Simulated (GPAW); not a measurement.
**Quasiparticle gap of SnSe (Pnma) in GPAW**

How does a plane-wave GW calculation on SnSe (Pnma) run from the first input to the gap?

Calculated with GPAW 26.7.0; PBE and many-body steps on it, plane waves.

The database entry behind the starting cell differs from later determinations by our own check (an axis about 0.9 % long against later determinations), so it need not match the best structure at ambient conditions.

### 1. The structure

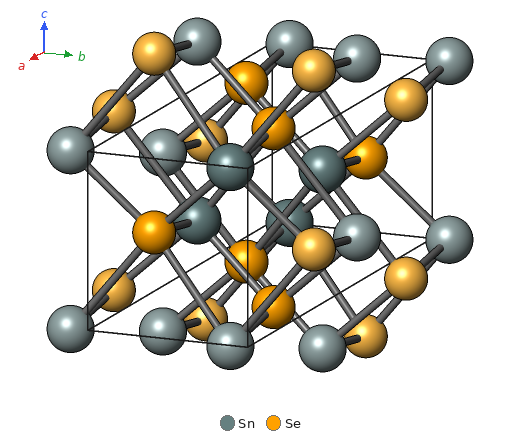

Start, viewed slightly off an axis; tin teal, selenium orange. Some periodic images of atoms are drawn too.

Structure file:

```cif
data_structure
_symmetry_space_group_name_H-M 'P 1'
_symmetry_Int_Tables_number 1
_cell_length_a 11.4200
_cell_length_b 4.1900
_cell_length_c 4.4600
_cell_angle_alpha 90.000
_cell_angle_beta 90.000
_cell_angle_gamma 90.000
_cell_volume 213.41
loop_
_atom_site_label
_atom_site_type_symbol
_atom_site_fract_x
_atom_site_fract_y
_atom_site_fract_z
_atom_site_occupancy
Sn1 Sn 0.12300 0.25000 0.09100 1
Sn2 Sn 0.37700 0.75000 0.59100 1
Sn3 Sn 0.62300 0.25000 0.40900 1
Sn4 Sn 0.87700 0.75000 0.90900 1
Se5 Se 0.35700 0.25000 0.01600 1
Se6 Se 0.14300 0.75000 0.51600 1
Se7 Se 0.85700 0.25000 0.48400 1
Se8 Se 0.64300 0.75000 0.98400 1
```

The cell and positions come from the Crystallography Open Database and are kept as given unless a step says otherwise.

### 2. Ground state

This step: GPAW 26.7.0; DFT, PBE, plane waves, PAW.

The ground-state density comes first.

The input, run.py:

```python
import json
import numpy as np
from gpaw.mpi import world
from ase import Atoms
from gpaw import GPAW, PW, FermiDirac

atoms = Atoms(['Sn', 'Sn', 'Sn', 'Sn', 'Se', 'Se', 'Se', 'Se'],
    cell=[[11.4200000000, 0.0000000000, 0.0000000000],
      [0.0000000000, 4.1900000000, 0.0000000000],
      [0.0000000000, 0.0000000000, 4.4600000000]],
    scaled_positions=[[0.1230000000, 0.2500000000, 0.0910000000],
      [0.3770000000, 0.7500000000, 0.5910000000],
      [0.6230000000, 0.2500000000, 0.4090000000],
      [0.8770000000, 0.7500000000, 0.9090000000],
      [0.3570000000, 0.2500000000, 0.0160000000],
      [0.1430000000, 0.7500000000, 0.5160000000],
      [0.8570000000, 0.2500000000, 0.4840000000],
      [0.6430000000, 0.7500000000, 0.9840000000]],
    pbc=(True, True, True))
calc = GPAW(mode=PW(450),
    xc='PBE',
    kpts={'size': (2, 6, 6), 'gamma': True},
    occupations=FermiDirac(0.001),
    nbands=-10,
    convergence={'density': 1e-6, 'bands': -3},
    maxiter=100,
    txt='gs.txt')
atoms.calc = calc
res = {'energy': atoms.get_potential_energy()}
kpts = calc.get_ibz_k_points()
res['kpts'] = kpts
res['eigenvalues'] = [calc.get_eigenvalues(kpt=k) for k in range(len(kpts))]
res['n_electrons'] = calc.get_number_of_electrons()
calc.write('gs.gpw')

if world.rank == 0:
    with open('result.json', 'w') as f:
        json.dump(res, f, default=lambda x: x.tolist())
```

Launch:

```
> mpirun -n 8 gpaw python run.py
```

Numbers of over 12 decimals in the logs are rounded to 6 here.

The log of the run:

```text
__  _  _
 | _ |_)|_||  |
 |__||  | ||/\| - 26.7.0

Input parameters:
  mode=PW(ecut=450.000000),
  convergence={'density': 1e-06, 'bands': -3},
  kpts=MonkhorstPack(size=(2, 6, 6), gamma=True),
  maxiter=100,
  nbands=-10,
  occupations=Occupations(name='fermi-dirac', width=0.001, fixmagmom=False),
  xc=XC(name='PBE')
  [... matrices ...]
Diagonalizing LCAO Hamiltonian
Converting LCAO to pw mode
    .---------------------------.
   /|                Se     Sn  |
  / |                           |
 *  |  Se     Sn                |
 |  |                           |
 |  .--------------Sn-----Se----.
 | /                           /
 |/  Sn     Se                /
 *---------------------------*

Atoms  # Å, Bohr magnetons
|   | symbol |         x |        y |        z |    initial magnetic moments |
| 0 |     Sn |  1.404660 | 1.047500 | 0.405860 | ( 0.0000,  0.0000,  0.0000) |
| 1 |     Sn |  4.305340 | 3.142500 | 2.635860 | ( 0.0000,  0.0000,  0.0000) |
| 2 |     Sn |  7.114660 | 1.047500 | 1.824140 | ( 0.0000,  0.0000,  0.0000) |
| 3 |     Sn | 10.015340 | 3.142500 | 4.054140 | ( 0.0000,  0.0000,  0.0000) |
| 4 |     Se |  4.076940 | 1.047500 | 0.071360 | ( 0.0000,  0.0000,  0.0000) |
| 5 |     Se |  1.633060 | 3.142500 | 2.301360 | ( 0.0000,  0.0000,  0.0000) |
| 6 |     Se |  9.786940 | 1.047500 | 2.158640 | ( 0.0000,  0.0000,  0.0000) |
| 7 |     Se |  7.343060 | 3.142500 | 4.388640 | ( 0.0000,  0.0000,  0.0000) |

Unit cell  # Å
| periodic |         x |        y |        z |   lengths |    angles |
|      yes | 11.420000 | 0.000000 | 0.000000 | 11.420000 | 90.000000 |
|      yes |  0.000000 | 4.190000 | 0.000000 |  4.190000 | 90.000000 |
|      yes |  0.000000 | 0.000000 | 4.460000 |  4.460000 | 90.000000 |

Number of symmetries: 2
Symmetry operations  # r_c * U_cc + t_c -> r_c
|   | kind |            matrix            |
| 0 |  E   |  1, 0, 0,  0, 1, 0,  0, 0, 1 |
| 1 |  i   | -1, 0, 0,  0,-1, 0,  0, 0,-1 |

BZ-sampling:
  Number of BZ points: 72
  Number of IBZ points: 40

  Monkhorst-Pack size: [2, 6, 6]
  Monkhorst-Pack shift: [0.25, 0.083333, 0.083333]

K-points  # in reciprocal-cell coordinates
|     |                                coordinates |     weight |
|   0 | (  0.00000000,   0.00000000,   0.00000000) | 0.01388889 |
|   1 | (  0.00000000,   0.00000000,   0.16666667) | 0.02777778 |
|   2 | (  0.00000000,   0.00000000,   0.33333333) | 0.02777778 |
|   3 | (  0.00000000,   0.00000000,   0.50000000) | 0.01388889 |
|   4 | (  0.00000000,   0.16666667,  -0.33333333) | 0.02777778 |
|   5 | (  0.00000000,   0.16666667,  -0.16666667) | 0.02777778 |
|   6 | (  0.00000000,   0.16666667,   0.00000000) | 0.02777778 |
|   7 | (  0.00000000,   0.16666667,   0.16666667) | 0.02777778 |
|   8 | (  0.00000000,   0.16666667,   0.33333333) | 0.02777778 |
|   9 | (  0.00000000,   0.16666667,   0.50000000) | 0.02777778 |
| ... |                                            |            |
|  39 | (  0.50000000,   0.50000000,   0.50000000) | 0.01388889 |

Plane wave coefficients: 4644
Cutoff: 450.000000 eV

Spin-components: 1 (collinear spins)
Bands:           50
Projectors:      44
Spin-degeneracy: 2
Datatype:        complex128

  Storage: CPU
  Wave functions: 148_064_000 bytes (18_508_000 per core)
  Projectors: 82_915_840 bytes (10_364_480 per core)
  [... matrices ...]
Parallelization:
  kpt:    8
  domain: 1
  band:   1

Density:
  Valence electrons: 80.0
  Components: 1
  Grid points: [56 21 24]
  Charge: 0.0  # |e|

Potential:
  Grid points: [56 21 24]

species:
  Sn:
    name:    Tin
    Z:       50.0
    valence: 14
    core:    36
    charge:  0.0  # [|e|]
    compensation charges:
      type: gauss
      rc: 0.38  # [Å]
      lmax: 2
    cutoffs:
      filter: 2.23  # [Å]
      core: 2.35  # [Å]
    projectors
    | kind |    occ | energy [eV] | rcut [Å] |
    |   5s |  2.000 |     -10.538 |    1.201 |
    |   5p |  2.000 |      -3.696 |    1.270 |
    |   4d | 10.000 |     -25.845 |    1.185 |
    |    s |        |      16.674 |    1.201 |
    |    p |        |      23.515 |    1.270 |
    |    d |        |       1.367 |    1.185 |

    Using partial waves for Sn as LCAO basis

  Se:
    name:    Selenium
    Z:       34.0
    valence: 6
    core:    28
    charge:  0.0  # [|e|]
    compensation charges:
      type: gauss
      rc: 0.27  # [Å]
      lmax: 2
    cutoffs:
      filter: 1.77  # [Å]
      core: 2.67  # [Å]
    projectors
    | kind |    occ | energy [eV] | rcut [Å] |
    |   4s |  2.000 |     -17.277 |    0.847 |
    |   4p |  4.000 |      -6.512 |    1.005 |
    |    s |        |       9.935 |    0.847 |
    |    p |        |      20.699 |    1.005 |
    |    d |        |       0.000 |    0.847 |

    Using partial waves for Se as LCAO basis

Reference energy: -936456.901751  # eV

eigensolver:
  PPCG
  Converge bands: -3
  niter=2

density mixing:
  MSR1-Mixer
  Pratt-step length: 0.05
  Maximum mixing coefficient: 0.75
  Old densities: 10
  SVD Regularization: 0.005
  Good broyden scale: 1.0
  Trust region scale: 1.0
  Backstep threshold: 4.0
  History deletion threshold: 6.0
  Fourier metric: weight=20.0, sigma=0.015

occupation numbers:
  Fermi-Dirac:
    width: 0.0010  # eV

poisson solver:
  ecut: 3600.000000  # eV

xc functional:
  name: PBE with 2 nearest neighbor stencil

Initialization done in: 2.034 s

convergence criteria:
- Maximum integral of absolute [dens]ity change: 1e-06 electrons / valence electron
- Maximum [total energy] change in last 3 cyles: 0.0005 eV / valence electron
- Maximum integral of absolute [eigenst]ate change: 4e-08 eV^2 / valence electron
maximum number of iterations: 100

SCF iterations
|iter     |     time |      energy | eigst |  dens |
|iter:   1|  |  -33.944235 | +0.35 |       |
|iter:   2|  |  -33.832359 | -0.77 | -1.31 |
|iter:   3|  |  -33.375428 | -1.19 | -1.36 |
|iter:   4|  |  -33.363011 | -1.71 | -1.81 |
|iter:   5|  |  -33.360405c| -2.25 | -2.26 |
|iter:   6|  |  -33.360826c| -2.68 | -2.64 |
|iter:   7|  |  -33.360894c| -3.00 | -3.28 |
|iter:   8|  |  -33.360898c| -3.22 | -3.89 |
|iter:   9|  |  -33.360899c| -3.49 | -4.62 |
|iter:  10|  |  -33.360899c| -3.68 | -5.11 |
|iter:  11|  |  -33.360899c| -3.87 | -5.83 |
|iter:  12|  |  -33.360899c| -3.90 | -6.18c|
|iter:  13|  |  -33.360899c| -4.13 | -6.75c|
|iter:  14|  |  -33.360899c| -4.46 | -7.15c|
|iter:  15|  |  -33.360899c| -4.61 | -7.65c|
|iter:  16|  |  -33.360899c| -5.08 | -7.80c|
|iter:  17|  |  -33.360899c| -3.40 | -8.27c|
|iter:  18|  |  -33.360899c| -4.45 | -8.64c|
|iter:  19|  |  -33.360899c| -5.27 | -8.81c|
|iter:  20|  |  -33.360899c| -5.92 | -8.93c|
|iter:  21|  |  -33.360899c| -6.41 | -9.23c|
|iter:  22|  |  -33.360899c| -6.71 | -9.62c|
|iter:  23|  |  -33.360899c| -7.12 | -9.62c|
|iter:  24|  |  -33.360899c| -7.44c| -9.92c|

Converged in 24 steps
SCF loop duration: 53.855 s (2.244 s/step)
Energy contributions relative to reference atoms: (reference = -936456.901751)
  [... matrices ...]
Energy contributions:
  Kinetic:          60.693868
  Coulomb:         -59.945534
  Zero:             -0.119576
  External:          0.000000
  Xc:              -33.989656
  Entropy:          -0.000000
  Spinorbit:         0.000000
  ----------------------------
  Free energy:     -33.360899
  Extrapolated:    -33.360899

dipole moment: (0.000195, 0.000071, 0.000076)  # |e|*Ang

Fermi level: 6.304
Eigenvalues  # (at kpt = [0.000, 0.000, 0.000])
| band index |      eig [eV] | occ [0-2] |
|          0 |       -15.381 |     2.000 |
|        ... |               |           |
|         32 |         3.043 |     2.000 |
|         33 |         3.109 |     2.000 |
|         34 |         3.722 |     2.000 |
|         35 |         4.127 |     2.000 |
|         36 |         4.404 |     2.000 |
|         37 |         4.772 |     2.000 |
|         38 |         5.186 |     2.000 |
|         39 |         5.403 |     2.000 |
|         40 |         6.747 |     0.000 |
[...]
|         44 |         9.291 |     0.000 |
|         45 |         9.328 |     0.000 |
|         46 |        10.281 |     0.000 |
|         47 |        10.469 |     0.000 |
|        ... |               |           |
|         49 |        10.592 |     0.000 |

Gap: 0.533 eV
Transition (v -> c):
  (s=0, k=2, n=39, [0.00, 0.00, 0.33]) -> (s=0, k=12, n=40, [0.00, 0.33, 0.00])
Direct/indirect transitions are different
Direct gap: 0.700 eV
Transition at: (s=0, k=12, n=39, [0.00, 0.33, 0.00])
# Writing to gs.gpw (mode='')
  [... matrices ...]
```

The job ended after 58 s (8 MPI ranks of Arm Neoverse V1, shared host; peak memory 1.8 GiB; 7.7 min of CPU time).

This step gave:

| Property | Result |
| --- | --- |
| total energy | -33.36 eV |
| gap | 0.5330 eV |
| k of the valence top | 0, 0, 0.3333 |
| k of the conduction bottom | 0, 0.3333, 0 |
| least direct gap | 0.7003 eV |

The gap is indirect, with the least direct gap 0.17 eV higher.

### 3. Bands along the symmetry lines

The cheap functional maps the bands first; the places of the edges decide which points the dearer methods must see.

The input, run.py:

```python
import json
import numpy as np
from gpaw.mpi import world
from gpaw import GPAW

path = [[0.000000, 0.000000, 0.000000],
    [0.062500, 0.000000, 0.000000],
    [0.125000, 0.000000, 0.000000],
    [0.187500, 0.000000, 0.000000],
    [0.250000, 0.000000, 0.000000],
    [0.312500, 0.000000, 0.000000],
    [0.375000, 0.000000, 0.000000],
    [0.437500, 0.000000, 0.000000],
    [0.500000, 0.000000, 0.000000],
    [0.500000, 0.062500, 0.000000],
    [0.500000, 0.125000, 0.000000],
    [0.500000, 0.187500, 0.000000],
    [0.500000, 0.250000, 0.000000],
    [0.500000, 0.312500, 0.000000],
    [0.500000, 0.375000, 0.000000],
    [0.500000, 0.437500, 0.000000],
    [0.500000, 0.500000, 0.000000],
    [0.437500, 0.500000, 0.000000],
    [0.375000, 0.500000, 0.000000],
    [0.312500, 0.500000, 0.000000],
    [0.250000, 0.500000, 0.000000],
    [0.187500, 0.500000, 0.000000],
    [0.125000, 0.500000, 0.000000],
    [0.062500, 0.500000, 0.000000],
    [0.000000, 0.500000, 0.000000],
    [0.000000, 0.437500, 0.000000],
    [0.000000, 0.375000, 0.000000],
    [0.000000, 0.312500, 0.000000],
    [0.000000, 0.250000, 0.000000],
    [0.000000, 0.187500, 0.000000],
    [0.000000, 0.125000, 0.000000],
    [0.000000, 0.062500, 0.000000],
    [0.000000, 0.000000, 0.000000],
    [0.000000, 0.000000, 0.062500],
    [0.000000, 0.000000, 0.125000],
    [0.000000, 0.000000, 0.187500],
    [0.000000, 0.000000, 0.250000],
    [0.000000, 0.000000, 0.312500],
    [0.000000, 0.000000, 0.375000],
    [0.000000, 0.000000, 0.437500],
    [0.000000, 0.000000, 0.500000],
    [0.062500, 0.000000, 0.500000],
    [0.125000, 0.000000, 0.500000],
    [0.187500, 0.000000, 0.500000],
    [0.250000, 0.000000, 0.500000],
    [0.312500, 0.000000, 0.500000],
    [0.375000, 0.000000, 0.500000],
    [0.437500, 0.000000, 0.500000],
    [0.500000, 0.000000, 0.500000],
    [0.500000, 0.062500, 0.500000],
    [0.500000, 0.125000, 0.500000],
    [0.500000, 0.187500, 0.500000],
    [0.500000, 0.250000, 0.500000],
    [0.500000, 0.312500, 0.500000],
    [0.500000, 0.375000, 0.500000],
    [0.500000, 0.437500, 0.500000],
    [0.500000, 0.500000, 0.500000],
    [0.437500, 0.500000, 0.500000],
    [0.375000, 0.500000, 0.500000],
    [0.312500, 0.500000, 0.500000],
    [0.250000, 0.500000, 0.500000],
    [0.187500, 0.500000, 0.500000],
    [0.125000, 0.500000, 0.500000],
    [0.062500, 0.500000, 0.500000],
    [0.000000, 0.500000, 0.500000],
    [0.000000, 0.437500, 0.500000],
    [0.000000, 0.375000, 0.500000],
    [0.000000, 0.312500, 0.500000],
    [0.000000, 0.250000, 0.500000],
    [0.000000, 0.187500, 0.500000],
    [0.000000, 0.125000, 0.500000],
    [0.000000, 0.062500, 0.500000],
    [0.000000, 0.000000, 0.500000],
    [0.500000, 0.000000, 0.000000],
    [0.500000, 0.000000, 0.062500],
    [0.500000, 0.000000, 0.125000],
    [0.500000, 0.000000, 0.187500],
    [0.500000, 0.000000, 0.250000],
    [0.500000, 0.000000, 0.312500],
    [0.500000, 0.000000, 0.375000],
    [0.500000, 0.000000, 0.437500],
    [0.500000, 0.000000, 0.500000],
    [0.000000, 0.500000, 0.000000],
    [0.000000, 0.500000, 0.062500],
    [0.000000, 0.500000, 0.125000],
    [0.000000, 0.500000, 0.187500],
    [0.000000, 0.500000, 0.250000],
    [0.000000, 0.500000, 0.312500],
    [0.000000, 0.500000, 0.375000],
    [0.000000, 0.500000, 0.437500],
    [0.000000, 0.500000, 0.500000],
    [0.500000, 0.500000, 0.000000],
    [0.500000, 0.500000, 0.062500],
    [0.500000, 0.500000, 0.125000],
    [0.500000, 0.500000, 0.187500],
    [0.500000, 0.500000, 0.250000],
    [0.500000, 0.500000, 0.312500],
    [0.500000, 0.500000, 0.375000],
    [0.500000, 0.500000, 0.437500],
    [0.500000, 0.500000, 0.500000]]
calc = GPAW('gs.gpw').fixed_density(kpts=path,
    symmetry='off',
    nbands=50,
    convergence={'bands': 46},
    txt='bands.txt')
res = {}
kpts = calc.get_ibz_k_points()
res['kpts'] = kpts
res['eigenvalues'] = [calc.get_eigenvalues(kpt=k) for k in range(len(kpts))]
res['n_electrons'] = calc.get_number_of_electrons()

if world.rank == 0:
    with open('result.json', 'w') as f:
        json.dump(res, f, default=lambda x: x.tolist())
```

Launch:

```
> mpirun -n 8 gpaw python run.py
```

The log of the run:

```text
Diagonalizing LCAO Hamiltonian
Converting LCAO to pw mode
convergence criteria:
- Maximum integral of absolute [eigenst]ate change: 4e-08 eV^2 / valence electron
maximum number of iterations: 100

SCF iterations
|iter     |     time |      energy | eigst |  dens |
|iter:   1|  |             | +0.36 |       |
|iter:   2|  |             | -0.66 |       |
|iter:   3|  |             | -1.43 |       |
[...]
|iter:  17|  |             | -6.84 |       |
|iter:  18|  |             | -7.16 |       |
|iter:  19|  |             | -7.46c|       |
SCF steps: 19
  __  _  _
 | _ |_)|_||  |
 |__||  | ||/\| - 26.7.0

Input parameters:
  mode=PW(ecut=450.000000),
  convergence={'bands': 46},
  gpts=array([56, 21, 24]),
  kpts=KPoints(kpts=array([[0.    , 0.    , 0.    ],
         [0.0625, 0.    , 0.    ],
         [0.125 , 0.    , 0.    ],
         [0.1875, 0.    , 0.    ],
         [0.25  , 0.    , 0.    ],
         [0.3125, 0.    , 0.    ],
         [0.375 , 0.    , 0.    ],
[...]
[0.5   , 0.0625, 0.    ],
[...]
[0.5   , 0.1875, 0.    ],
[...]
[0.5   , 0.3125, 0.    ],
[...]
[0.    , 0.    , 0.0625],
[...]
[0.    , 0.    , 0.1875],
[...]
[0.    , 0.    , 0.3125],
[...]
[0.1875, 0.5   , 0.5   ],
[...]
[0.0625, 0.5   , 0.5   ],
[...]
[0.    , 0.1875, 0.5   ],
[...]
[0.    , 0.0625, 0.5   ],
[...]
[0.5   , 0.5   , 0.25  ],
         [0.5   , 0.5   , 0.3125],
         [0.5   , 0.5   , 0.375 ],
         [0.5   , 0.5   , 0.4375],
         [0.5   , 0.5   , 0.5   ]])),
  maxiter=100,
  nbands=50,
  occupations=Occupations(name='fermi-dirac', width=0.001, fixmagmom=False),
  parallel={},
  symmetry=Symmetry(point_group=False, time_reversal=False),
  xc=XC(name='PBE')
```

The job ended after 1.7 min (8 MPI ranks; peak memory 2.2 GiB).

This step gave:

| Quantity | Value |
| --- | --- |
| gap | 0.5865 eV |
| k of the valence top | 0, 0, 0.3125 |
| k of the conduction bottom | 0, 0.3125, 0 |
| least direct gap | 0.6562 eV |

The gap is 0.586 eV, +0.053 eV from the run before at this level.

Electronic bands along the path, in eV, zero at the top of the highest filled band:

```csv
point,band 37,band 38,band 39,band 40,band 41,band 42,band 43,band 44
Γ,-1.52,-1.16,-0.74,-0.52,0.82,2.98,3.07,3.10
X,-1.81,-1.81,-0.60,-0.60,2.67,2.67,2.86,2.86
S,-0.97,-0.97,-0.97,-0.97,1.43,1.43,1.43,1.43
Y,-0.99,-0.99,-0.71,-0.71,0.94,0.94,1.43,1.43
Γ,-1.52,-1.16,-0.74,-0.52,0.82,2.98,3.07,3.10
Z,-0.74,-0.74,-0.27,-0.27,1.29,1.29,1.61,1.61
U,-0.51,-0.51,-0.25,-0.25,1.28,1.28,1.63,1.63
R,-1.50,-1.50,-1.50,-1.50,2.65,2.65,2.65,2.65
T,-2.21,-2.21,-1.48,-1.48,2.89,2.89,3.14,3.14
Z,-0.74,-0.74,-0.27,-0.27,1.29,1.29,1.61,1.61
jump to X,-1.81,-1.81,-0.60,-0.60,2.67,2.67,2.86,2.86
U,-0.51,-0.51,-0.25,-0.25,1.28,1.28,1.63,1.63
jump to Y,-0.99,-0.99,-0.71,-0.71,0.94,0.94,1.43,1.43
T,-2.21,-2.21,-1.48,-1.48,2.89,2.89,3.14,3.14
jump to S,-0.97,-0.97,-0.97,-0.97,1.43,1.43,1.43,1.43
R,-1.50,-1.50,-1.50,-1.50,2.65,2.65,2.65,2.65
```

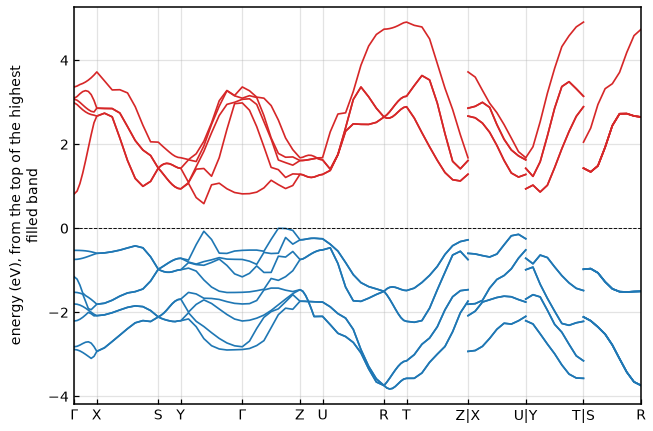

Electronic bands along the path; lines of filled and empty bands in two colours.

### 4. Empty states on the mesh, 2×4×4 mesh, 728 bands

The sums over transitions need many empty states on a uniform mesh; this step solves for them.

The input, run.py:

```python
import json
import numpy as np
from gpaw.mpi import world
from gpaw import GPAW

calc = GPAW('gs.gpw').fixed_density(kpts={'size': (2, 4, 4), 'gamma': True},
    parallel={'domain': 1, 'band': 1},
    txt='nscf.txt')
calc.diagonalize_full_hamiltonian(nbands=728)
calc.write('full.gpw', mode='all')
res = {}
kpts = calc.get_ibz_k_points()
res['kpts'] = kpts
res['eigenvalues'] = [calc.get_eigenvalues(kpt=k) for k in range(len(kpts))]
res['n_electrons'] = calc.get_number_of_electrons()

if world.rank == 0:
    with open('result.json', 'w') as f:
        json.dump(res, f, default=lambda x: x.tolist())
```

Launch:

```
> mpirun -n 8 gpaw python run.py
```

The log of the run:

```text
Diagonalizing LCAO Hamiltonian
Converting LCAO to pw mode
convergence criteria:
- Maximum integral of absolute [eigenst]ate change: 4e-08 eV^2 / valence electron
maximum number of iterations: 100

SCF iterations
|iter     |     time |      energy | eigst |  dens |
|iter:   1|  |             | +0.38 |       |
|iter:   2|  |             | -0.78 |       |
|iter:   3|  |             | -1.55 |       |
[...]
|iter:  20|  |             | -6.72 |       |
|iter:  21|  |             | -7.19 |       |
|iter:  22|  |             | -7.61c|       |
SCF steps: 22
  __  _  _
 | _ |_)|_||  |
 |__||  | ||/\| - 26.7.0

Input parameters:
  mode=PW(ecut=450.000000),
  convergence={'density': 1e-06, 'bands': -3},
  gpts=array([56, 21, 24]),
  kpts=MonkhorstPack(size=(2, 4, 4), gamma=True),
  maxiter=100,
  nbands=50,
  occupations=Occupations(name='fermi-dirac', width=0.001, fixmagmom=False),
  parallel={'domain': 1, 'band': 1},
  xc=XC(name='PBE')
Matrix size: 4637x4637
# Writing to full.gpw (mode='all')
  [... matrices ...]

timing:  # [seconds]
  Total: 344.951  # ━━━━━━━━━━━━━━━━━━━━━━━━━━━━━━━━━━━━━━━━━━━━━━━━━━━━━━━━━
```

Wall time 6.2 min (8 MPI ranks); peak memory 17 GiB.

This step gave:

```
gap                                                           : 1.068 eV
k of the valence top                                          : 0.5, 0, 0.5
k of the conduction bottom                                    : 0, 0, 0
least direct gap                                              : 1.300 eV
k points computed                                             : 20
lowest point of the top converged band, above the valence top : 115.6182 eV
```

On this mesh the gap is 1.068 eV. The earlier step found 0.533 eV, so this mesh misses an edge.

[end of part 1 of 2]

[Paths, hosts, dates, memory and timing lines, banners, echoed tables and standing remarks are left out of the program output.]

[Logs are printed without paths, hosts, clocks, repeated set-up lines and the standing remarks that a program may print on its own settings, such as how far it seeks lower states.]

[Runs of the session that timed out or met a known fault of the program may be left out.]

[Hosts, paths, dates, database ids (printed as entryN), source tags and the programs' standing remarks are cut or masked in the printed files.]
